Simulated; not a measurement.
# Geometry relaxation of BiRh2Si2 (part 1 of 2)

The run: geometry relaxation of BiRh2Si2 (I4/mmm, 5 atoms in the cell). Method and program: DFT PBEsol, scalar-relativistic, plane waves, PAW, no spin polarisation.

The structure was made by swapping elements on the sites of another compound; it need not be a known phase. It belongs to a series of runs on one base structure; here: Y -> Bi on all its sites, cell and atoms relaxed. Figures and captions count atoms from 1; the log counts them from 0 in places.

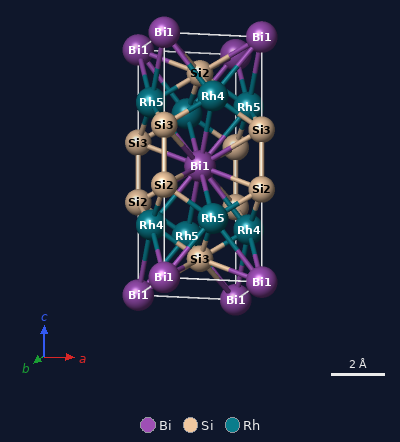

Fig. 1: The input geometry (ball-and-stick view of the cell 2 times as large as that of the calculation, set on its symmetry axes, seen at an oblique angle; atoms are numbered from 1 in the order of the input). An atom can appear more than once, as a periodic image.

## The input
```yaml
crystal:
  lattice:
    - [-1.9234298512, 1.9234298512, 4.7564161382]
    - [1.9234298512, -1.9234298512, 4.7564161382]
    - [1.9234298512, 1.9234298512, -4.7564161382]
  atoms:
    - { symbol: Bi, position: [0.0, 0.0, 0.0] }
    - { symbol: Si, position: [0.3781616216, 0.3781616216, 0.0] }
    - { symbol: Si, position: [0.6218383784, 0.6218383784, 0.0] }
    - { symbol: Rh, position: [0.75, 0.25, 0.5] }
    - { symbol: Rh, position: [0.25, 0.75, 0.5] }
basis:
  ecutwfc: 420
kpoints:
  mp_grid: { grid: [8, 8, 8] }
hamiltonian:
  xc: pbesol
scf:
  occupations: { method: gaussian, width: 0.1 }
output:
  forces: true
  stress: true
  eigenvalues: true
relax:
  adjacent_minimum: "off"
  f_tol: 0.05
  max_steps: 60
  cell: { stress_tol: 0.5 }
```

Launch command:
```bash
dft run input.yaml --threads 1 --pin off --max-ram 2560MiB --backend cpu --events-out ev --progress --plain --runs-dir out
```

## Log
```
basis.fft_grid_basis auto: the FFT boxes are laid along the combinations [[1, 0, 1], [0, 1, 1], [0, 0, 1]] of the cell's own vectors, 3.847, 3.847 and 5.479 Å long. The dense box has 27×27×40 points. Along the cell's own vectors, as sized, it would have 40×40×40, 2.19 times as many. Of the 16 symmetry operations that the crystal satisfies within crystal.symmetry.tolerance (time reversal apart; of a slab, those that keep its plane) the dense box along the cell's own vectors carries 16, and the one as laid loses 12 of those. basis.fft_grid_basis: typed keeps the cell's own vectors: state it where this run's energies or levels are differenced outside the engine with another run's, or held beside a run that keeps those vectors.
Engine: dft, aarch64-unknown-linux-gnu
Pseudopotentials: kind: paw
Pseudopotential: Bi, paw, valence charge 15, recommended cutoff 420 eV (normal), Bi.paw
Pseudopotential: Si, paw, valence charge 4, recommended cutoff 420 eV (normal), Si.paw
Pseudopotential: Rh, paw, valence charge 17, recommended cutoff 420 eV (normal), Rh.paw
Functional definition: PBEsol
  exchange = pbesol_x
  correlation = pbesol_c
Crystal: 5 atoms, lattice volume = 70.387 Å³
Basis set: ecut = 420 eV, 1371 PW (Γ), FFT grids on a1+a3, a2+a3, a3, exchange–correlation on 54×54×80 points (8 copies of the dense FFT grid, shifted against one another)
Bands: 35, of which v1, the nominal top of the filled ones, is band 29 counted from 1 (28 counted from 0)
Symmetry: 16 space group operations
Space group: I4/mmm (ITA 139), of the structure as read, at distance tolerance 4.1e-5 Å
k-points: 59 of 512
Non-local potential: Bi, projectors of the file, l = 0: 2, l = 1: 2, l = 2: 2, l = 3: 2
Non-local potential: Si, projectors of the file, l = 0: 2, l = 1: 2, l = 2: 2
Non-local potential: Rh, projectors of the file, l = 0: 3, l = 1: 2, l = 2: 2, l = 3: 1
PAW form: soft (Blöchl's): semilocal exchange-correlation on the pseudo side does not see the compensation charge
PAW frozen core: Bi, regenerated for the run's functional, and the local potential with it (the file was generated under x = pbe(κ = 0.804, μ = 0.2195149727645171), c = pbe(β = 0.06672455060314922))
PAW frozen core: Si, regenerated for the run's functional, and the local potential with it (the file was generated under x = pbe(κ = 0.804, μ = 0.2195149727645171), c = pbe(β = 0.06672455060314922))
PAW frozen core: Rh, regenerated for the run's functional, and the local potential with it (the file was generated under x = pbe(κ = 0.804, μ = 0.2195149727645171), c = pbe(β = 0.06672455060314922))
PAW one-centre angular grid: Bi, 590 points (default); XC on 64 Gauss nodes
PAW one-centre angular grid: Si, 110 points (default); XC on 64 Gauss nodes
PAW one-centre angular grid: Rh, 590 points (default); XC on 64 Gauss nodes
Initial density: superposition of atomic densities (neutral atoms: chi_scale 0, normalization atom), corrected by the library's trained network
Initial wavefunctions: pseudopotential atomic-orbital guess
Functional: x = pbesol(κ = 0.804, μ = 0.12345679012345678), c = pbesol(β = 0.046)
SCF iter   1: F=—  HF=-26163.638315 eV  |F-HF|=—  |Δ(HF+E_count)|=         —  Δρ=9.23e-3  dr2=5.96e-2  ethr=1.77e-3  ⟨swp⟩=6.6  Hψ=8538  notcnv=0
preconditioner: auto → Kerker (q_TF=auto, 2.634 Å⁻¹)  [metal: Δε(μ)=0.007 eV  Ē_g=12.980 eV  σ=0.100 eV  W_gap=0.04  n_scr=22 (ndim 8)  ℏωp=28.3 eV  f_vac=0.000  D(μ)=1.87/eV (n_scr^D=10)]
SCF iter   2: F=—  HF=-26163.627019 eV  |F-HF|=—  |Δ(HF+E_count)|=   1.13e-2  Δρ=4.17e-3  dr2=1.31e-2  ethr=1.04e-4  ⟨swp⟩=1.0  Hψ=2537  notcnv=0
SCF iter   3: F=—  HF=-26163.624309 eV  |F-HF|=—  |Δ(HF+E_count)|=   2.71e-3  Δρ=8.29e-4  dr2=5.60e-4  ethr=2.29e-5  ⟨swp⟩=2.1  Hψ=2621  notcnv=0
SCF iter   4: F=—  HF=-26163.624203 eV  |F-HF|=—  |Δ(HF+E_count)|=   1.06e-4  Δρ=1.97e-4  dr2=5.37e-5  ethr=9.82e-7  ⟨swp⟩=2.0  Hψ=2866  notcnv=0
SCF iter   5: F=—  HF=-26163.624182 eV  |F-HF|=—  |Δ(HF+E_count)|=   2.11e-5  Δρ=6.29e-5  dr2=3.45e-6  ethr=9.42e-8  ⟨swp⟩=2.0  Hψ=2587  notcnv=0
SCF iter   6: F=—  HF=-26163.624180 eV  |F-HF|=—  |Δ(HF+E_count)|=   1.06e-6  Δρ=1.24e-5  dr2=1.76e-7  ethr=6.05e-9  ⟨swp⟩=2.4  Hψ=3062  notcnv=0
SCF iter   7: F=-26163.624180 eV  HF=-26163.624180 eV  |F-HF|=5.82e-9  |Δ(HF+E_count)|=   5.05e-8  Δρ=3.63e-6  dr2=8.49e-9  ethr=1.75e-10  ⟨swp⟩=8.9  Hψ=9088  notcnv=0
SCF 1 converged in 7 iterations: F = -26163.624180 eV  dr2 = 8.49e-9
  greatest PAW one-centre occupation: 1.000 electrons in one spin orbital (limit 2), on the Rh atom at site 4 (counted from 0), in its partial waves of l = 0
relax step   1: F+E_penalty+E_count = -26163.62418040 eV  Δ(F+E_penalty+E_count) = +0.000e0 eV  max|allowed force component| = 1.102e0 eV/Å  Δτ_max = 0.0000 Å  P = +38.342 GPa  Ω = 70.387 Å³  (7 SCF iters, dr2 threshold 1.00e-7 eV, accepted)
Crystal: 5 atoms, lattice volume = 79.002 Å³
Basis set: ecut = 420 eV, 1557 PW (Γ), FFT grids on a1+a3, a2+a3, a3, exchange–correlation on 54×54×80 points (8 copies of the dense FFT grid, shifted against one another)
Initial density: handed on by an earlier stage of this run
Initial wavefunctions: those handed on with the density
iter 1 solved again at ethr=6.99e-4 eV; its pass at ethr=3.10e-3 eV (dr2=3.99e-1 eV) is discarded
SCF iter   1: F=—  HF=-26164.943493 eV  |F-HF|=—  |Δ(HF+E_count)|=         —  Δρ=1.84e-2  dr2=3.99e-1  ethr=6.99e-4  ⟨swp⟩=1.0  Hψ=11864  notcnv=0
preconditioner: auto → Kerker (q_TF=auto, 2.584 Å⁻¹)  [metal: Δε(μ)=0.007 eV  Ē_g=12.286 eV  σ=0.100 eV  W_gap=0.04  n_scr=30 (ndim 8)  ℏωp=26.8 eV  f_vac=0.000  D(μ)=1.88/eV (n_scr^D=10)]
SCF iter   2: F=—  HF=-26164.889095 eV  |F-HF|=—  |Δ(HF+E_count)|=   5.44e-2  Δρ=8.53e-3  dr2=9.83e-2  ethr=6.99e-4  ⟨swp⟩=1.8  Hψ=2162  notcnv=0
SCF iter   3: F=—  HF=-26164.869198 eV  |F-HF|=—  |Δ(HF+E_count)|=   1.99e-2  Δρ=1.69e-3  dr2=4.55e-3  ethr=1.72e-4  ⟨swp⟩=2.2  Hψ=2614  notcnv=0
SCF iter   4: F=—  HF=-26164.867819 eV  |F-HF|=—  |Δ(HF+E_count)|=   1.38e-3  Δρ=3.89e-4  dr2=2.45e-4  ethr=7.98e-6  ⟨swp⟩=2.1  Hψ=2897  notcnv=0
SCF iter   5: F=—  HF=-26164.867729 eV  |F-HF|=—  |Δ(HF+E_count)|=   9.03e-5  Δρ=8.61e-5  dr2=7.13e-6  ethr=4.31e-7  ⟨swp⟩=2.0  Hψ=2867  notcnv=0
SCF iter   6: F=—  HF=-26164.867728 eV  |F-HF|=—  |Δ(HF+E_count)|=   1.51e-6  Δρ=3.21e-5  dr2=1.53e-6  ethr=8.77e-10  ⟨swp⟩=8.3  Hψ=10333  notcnv=0
SCF iter   7: F=-26164.867727 eV  HF=-26164.867727 eV  |F-HF|=1.64e-8  |Δ(HF+E_count)|=   2.12e-7  Δρ=6.73e-6  dr2=2.76e-8  ethr=8.77e-10  ⟨swp⟩=4.2  Hψ=6570  notcnv=0
SCF 2 converged in 7 iterations: F = -26164.867727 eV  dr2 = 2.76e-8
relax step   2: F+E_penalty+E_count = -26164.86772730 eV  Δ(F+E_penalty+E_count) = -1.244e0 eV  max|allowed force component| = 2.345e-1 eV/Å  Δτ_max = 0.0161 Å  P = +8.332 GPa  Ω = 79.002 Å³  energy of the carried Pulay correction = -4.275e-3 eV  (7 SCF iters, dr2 threshold 5.00e-7 eV, accepted)
Crystal: 5 atoms, lattice volume = 81.767 Å³
Basis set: ecut = 420 eV, 1629 PW (Γ), FFT grids on a1+a3, a2+a3, a3, exchange–correlation on 54×54×80 points (8 copies of the dense FFT grid, shifted against one another)
iter 1 solved again at ethr=8.93e-5 eV; its pass at ethr=3.10e-3 eV (dr2=5.09e-2 eV) is discarded
SCF iter   1: F=—  HF=-26165.015077 eV  |F-HF|=—  |Δ(HF+E_count)|=         —  Δρ=7.62e-3  dr2=5.21e-2  ethr=8.93e-5  ⟨swp⟩=1.0  Hψ=9949  notcnv=0
preconditioner: auto → Kerker (q_TF=auto, 2.569 Å⁻¹)  [metal: Δε(μ)=0.027 eV  Ē_g=12.043 eV  σ=0.100 eV  W_gap=0.15  n_scr=30 (ndim 8)  ℏωp=26.3 eV  f_vac=0.000  D(μ)=2.16/eV (n_scr^D=14)]
SCF iter   2: F=—  HF=-26165.008483 eV  |F-HF|=—  |Δ(HF+E_count)|=   6.59e-3  Δρ=3.50e-3  dr2=1.21e-2  ethr=8.93e-5  ⟨swp⟩=1.0  Hψ=2065  notcnv=0
SCF iter   3: F=—  HF=-26165.006268 eV  |F-HF|=—  |Δ(HF+E_count)|=   2.22e-3  Δρ=6.15e-4  dr2=4.66e-4  ethr=2.13e-5  ⟨swp⟩=2.2  Hψ=2616  notcnv=0
SCF iter   4: F=—  HF=-26165.006140 eV  |F-HF|=—  |Δ(HF+E_count)|=   1.28e-4  Δρ=1.43e-4  dr2=2.85e-5  ethr=8.18e-7  ⟨swp⟩=2.0  Hψ=2867  notcnv=0
SCF iter   5: F=—  HF=-26165.006133 eV  |F-HF|=—  |Δ(HF+E_count)|=   7.33e-6  Δρ=3.96e-5  dr2=2.29e-6  ethr=5.00e-8  ⟨swp⟩=2.0  Hψ=2907  notcnv=0
SCF iter   6: F=-26165.006133 eV  HF=-26165.006133 eV  |F-HF|=6.36e-8  |Δ(HF+E_count)|=   2.83e-7  Δρ=6.86e-6  dr2=8.47e-8  ethr=8.77e-10  ⟨swp⟩=6.3  Hψ=8632  notcnv=0
SCF 3 converged in 6 iterations: F = -26165.006133 eV  dr2 = 8.47e-8
relax step   3: F+E_penalty+E_count = -26165.00613268 eV  Δ(F+E_penalty+E_count) = -1.384e-1 eV  max|allowed force component| = 1.397e-1 eV/Å  Δτ_max = 0.0168 Å  P = +1.920 GPa  Ω = 81.767 Å³  energy of the carried Pulay correction = -5.545e-3 eV  (6 SCF iters, dr2 threshold 5.00e-7 eV, accepted)
Crystal: 5 atoms, lattice volume = 82.655 Å³
Basis set: ecut = 420 eV, 1635 PW (Γ), FFT grids on a1+a3, a2+a3, a3, exchange–correlation on 54×54×80 points (8 copies of the dense FFT grid, shifted against one another)
iter 1 solved again at ethr=1.15e-5 eV; its pass at ethr=3.10e-3 eV (dr2=6.55e-3 eV) is discarded
SCF iter   1: F=—  HF=-26165.023856 eV  |F-HF|=—  |Δ(HF+E_count)|=         —  Δρ=3.10e-3  dr2=6.67e-3  ethr=1.15e-5  ⟨swp⟩=1.0  Hψ=10911  notcnv=0
preconditioner: auto → Kerker (q_TF=auto, 2.564 Å⁻¹)  [metal: Δε(μ)=0.013 eV  Ē_g=11.971 eV  σ=0.100 eV  W_gap=0.07  n_scr=30 (ndim 8)  ℏωp=26.2 eV  f_vac=0.000  D(μ)=2.23/eV (n_scr^D=14)]
SCF iter   2: F=—  HF=-26165.022913 eV  |F-HF|=—  |Δ(HF+E_count)|=   9.43e-4  Δρ=1.47e-3  dr2=1.55e-3  ethr=1.15e-5  ⟨swp⟩=1.0  Hψ=2065  notcnv=0
SCF iter   3: F=—  HF=-26165.022574 eV  |F-HF|=—  |Δ(HF+E_count)|=   3.39e-4  Δρ=2.39e-4  dr2=8.07e-5  ethr=2.72e-6  ⟨swp⟩=2.1  Hψ=2495  notcnv=0
SCF iter   4: F=—  HF=-26165.022549 eV  |F-HF|=—  |Δ(HF+E_count)|=   2.47e-5  Δρ=5.57e-5  dr2=6.15e-6  ethr=1.41e-7  ⟨swp⟩=2.0  Hψ=2780  notcnv=0
iter 5 did not close the SCF: its close was put off for the readings that it lacked (scf_convergence_deferred on its scf_iter line)
SCF iter   5: F=-26165.022547 eV  HF=-26165.022547 eV  |F-HF|=1.25e-7  |Δ(HF+E_count)|=   1.52e-6  Δρ=1.44e-5  dr2=1.97e-7  ethr=1.08e-8  ⟨swp⟩=2.0  Hψ=2842  notcnv=0
SCF iter   6: F=-26165.022547 eV  HF=-26165.022547 eV  |F-HF|=2.03e-8  |Δ(HF+E_count)|=   5.49e-8  Δρ=4.20e-6  dr2=2.61e-8  ethr=3.46e-10  ⟨swp⟩=3.1  Hψ=7186  notcnv=0
SCF 4 converged in 6 iterations: F = -26165.022547 eV  dr2 = 2.61e-8
relax step   4: F+E_penalty+E_count = -26165.02254726 eV  Δ(F+E_penalty+E_count) = -1.641e-2 eV  max|allowed force component| = 8.544e-2 eV/Å  Δτ_max = 0.0068 Å  P = +0.063 GPa  Ω = 82.655 Å³  energy of the carried Pulay correction = -5.943e-3 eV  (6 SCF iters, dr2 threshold 5.00e-7 eV, accepted)
Crystal: 5 atoms, lattice volume = 82.567 Å³
Basis set: ecut = 420 eV, 1619 PW (Γ), FFT grids on a1+a3, a2+a3, a3, exchange–correlation on 54×54×80 points (8 copies of the dense FFT grid, shifted against one another)
iter 1 solved again at ethr=3.46e-6 eV; its pass at ethr=3.10e-3 eV (dr2=1.97e-3 eV) is discarded
SCF iter   1: F=—  HF=-26165.024196 eV  |F-HF|=—  |Δ(HF+E_count)|=         —  Δρ=1.12e-3  dr2=1.85e-3  ethr=3.46e-6  ⟨swp⟩=2.2  Hψ=9831  notcnv=0
preconditioner: auto → Kerker (q_TF=auto, 2.565 Å⁻¹)  [metal: Δε(μ)=0.021 eV  Ē_g=11.966 eV  σ=0.100 eV  W_gap=0.12  n_scr=30 (ndim 8)  ℏωp=26.2 eV  f_vac=0.000  D(μ)=2.38/eV (n_scr^D=14)]
SCF iter   2: F=—  HF=-26165.023947 eV  |F-HF|=—  |Δ(HF+E_count)|=   2.50e-4  Δρ=6.50e-4  dr2=6.48e-4  ethr=3.24e-6  ⟨swp⟩=1.0  Hψ=2065  notcnv=0
SCF iter   3: F=—  HF=-26165.023785 eV  |F-HF|=—  |Δ(HF+E_count)|=   1.61e-4  Δρ=7.76e-5  dr2=1.77e-5  ethr=1.14e-6  ⟨swp⟩=2.0  Hψ=2660  notcnv=0
SCF iter   4: F=—  HF=-26165.023753 eV  |F-HF|=—  |Δ(HF+E_count)|=   3.26e-5  Δρ=3.35e-5  dr2=1.73e-6  ethr=3.11e-8  ⟨swp⟩=2.0  Hψ=2741  notcnv=0
iter 5 did not close the SCF: its close was put off for the readings that it lacked (scf_convergence_deferred on its scf_iter line)
SCF iter   5: F=-26165.023752 eV  HF=-26165.023752 eV  |F-HF|=2.79e-8  |Δ(HF+E_count)|=   4.30e-7  Δρ=8.21e-6  dr2=5.36e-8  ethr=3.04e-9  ⟨swp⟩=2.0  Hψ=2908  notcnv=0
SCF iter   6: F=-26165.023752 eV  HF=-26165.023752 eV  |F-HF|=2.87e-9  |Δ(HF+E_count)|=   1.36e-8  Δρ=1.87e-6  dr2=4.78e-9  ethr=9.41e-11  ⟨swp⟩=2.0  Hψ=6870  notcnv=0
SCF 5 converged in 6 iterations: F = -26165.023752 eV  dr2 = 4.78e-9
relax step   5: F+E_penalty+E_count = -26165.02375233 eV  Δ(F+E_penalty+E_count) = -1.205e-3 eV  max|allowed force component| = 9.073e-2 eV/Å  Δτ_max = 0.0057 Å  P = +0.048 GPa  Ω = 82.567 Å³  energy of the carried Pulay correction = -5.903e-3 eV  (6 SCF iters, dr2 threshold 5.00e-7 eV, accepted)
Crystal: 5 atoms, lattice volume = 82.589 Å³
iter 1 solved again at ethr=7.40e-7 eV; its pass at ethr=3.10e-3 eV (dr2=4.22e-4 eV) is discarded
SCF iter   1: F=—  HF=-26165.024172 eV  |F-HF|=—  |Δ(HF+E_count)|=         —  Δρ=5.55e-4  dr2=4.18e-4  ethr=7.40e-7  ⟨swp⟩=2.2  Hψ=8135  notcnv=0
preconditioner: auto → Kerker (q_TF=auto, 2.565 Å⁻¹)  [metal: Δε(μ)=0.017 eV  Ē_g=11.971 eV  σ=0.100 eV  W_gap=0.10  n_scr=30 (ndim 8)  ℏωp=26.2 eV  f_vac=0.000  D(μ)=2.21/eV (n_scr^D=14)]
SCF iter   2: F=—  HF=-26165.024116 eV  |F-HF|=—  |Δ(HF+E_count)|=   5.58e-5  Δρ=2.87e-4  dr2=1.34e-4  ethr=7.34e-7  ⟨swp⟩=1.0  Hψ=2065  notcnv=0
SCF iter   3: F=—  HF=-26165.024090 eV  |F-HF|=—  |Δ(HF+E_count)|=   2.59e-5  Δρ=3.99e-5  dr2=3.22e-6  ethr=2.36e-7  ⟨swp⟩=2.0  Hψ=2295  notcnv=0
iter 4 did not close the SCF: its close was put off for the readings that it lacked (scf_convergence_deferred on its scf_iter line)
SCF iter   4: F=-26165.024090 eV  HF=-26165.024090 eV  |F-HF|=6.46e-8  |Δ(HF+E_count)|=   5.35e-7  Δρ=1.29e-5  dr2=1.33e-7  ethr=5.66e-9  ⟨swp⟩=2.0  Hψ=2794  notcnv=0
iter 5 did not close the SCF: its close was put off for the readings that it lacked (scf_convergence_deferred on its scf_iter line)
SCF iter   5: F=-26165.024090 eV  HF=-26165.024090 eV  |F-HF|=8.69e-9  |Δ(HF+E_count)|=   2.94e-8  Δρ=2.83e-6  dr2=1.17e-8  ethr=2.33e-10  ⟨swp⟩=2.1  Hψ=2897  notcnv=0
SCF iter   6: F=-26165.024090 eV  HF=-26165.024090 eV  |F-HF|=2.80e-10  |Δ(HF+E_count)|=   1.93e-9  Δρ=7.54e-7  dr2=4.52e-10  ethr=2.06e-11  ⟨swp⟩=1.8  Hψ=5661  notcnv=0
SCF 6 converged in 6 iterations: F = -26165.024090 eV  dr2 = 4.52e-10
```

The PBEsol cell relaxation behind this (5 atoms in its input) took 50 s of wall time on one thread of Arm Neoverse V2, with a peak memory of 0.44 GiB. The host was shared with other jobs. The program was a development build.
